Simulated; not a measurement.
# How much light BN reflects

BN in the hexagonal space group P6₃/mmc, a = 2.498 Å and c = 6.636 Å. The run used PBE, from independent transitions between the bands, on a mesh of 15 × 15 × 5 k-points, with Gaussian lines of 0.33 eV full width. The curve follows from the dielectric function for the field along the optic axis.

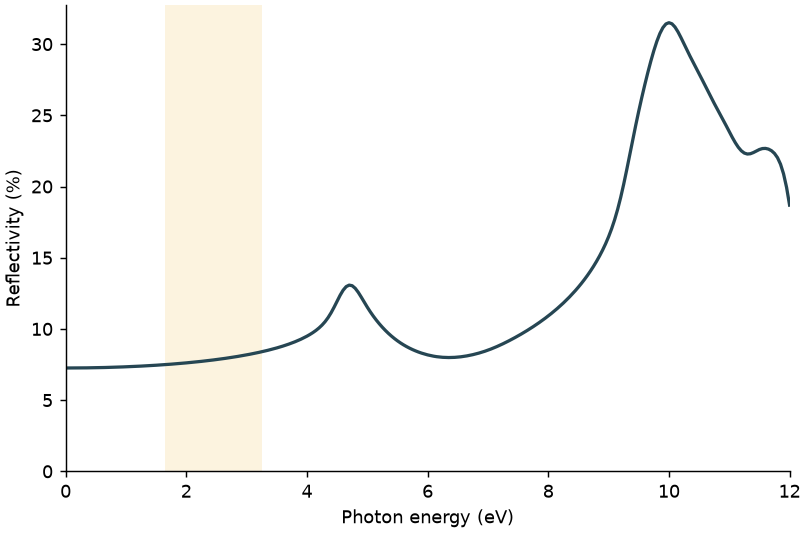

At normal incidence a surface in air reflects 7.6 % of light of 2.0 eV. In the range shown reflectivity peaks at 10.0 eV with 32 %. Visible light is shaded. All of it lies below the calculated gap, so a perfect crystal would be colourless at this level.

Weak waves in the curves can still stem from the k-mesh. Excitons, which would raise the index near the gap, are left out. Local fields are left out too. The smallest gap of all, 4.25 eV on the mesh, is indirect; the weak absorption that sets in there needs phonons and is missing here. PBE as a rule gives too small a gap, and with it too large a refractive index.

Run time: 8.3 s on 4 threads of Arm Neoverse V1, shared host (SCF and optical response, PBE, BN, 4 atoms, k-mesh 10×10×4, cutoff 420 eV, dense mesh 15×15×5).
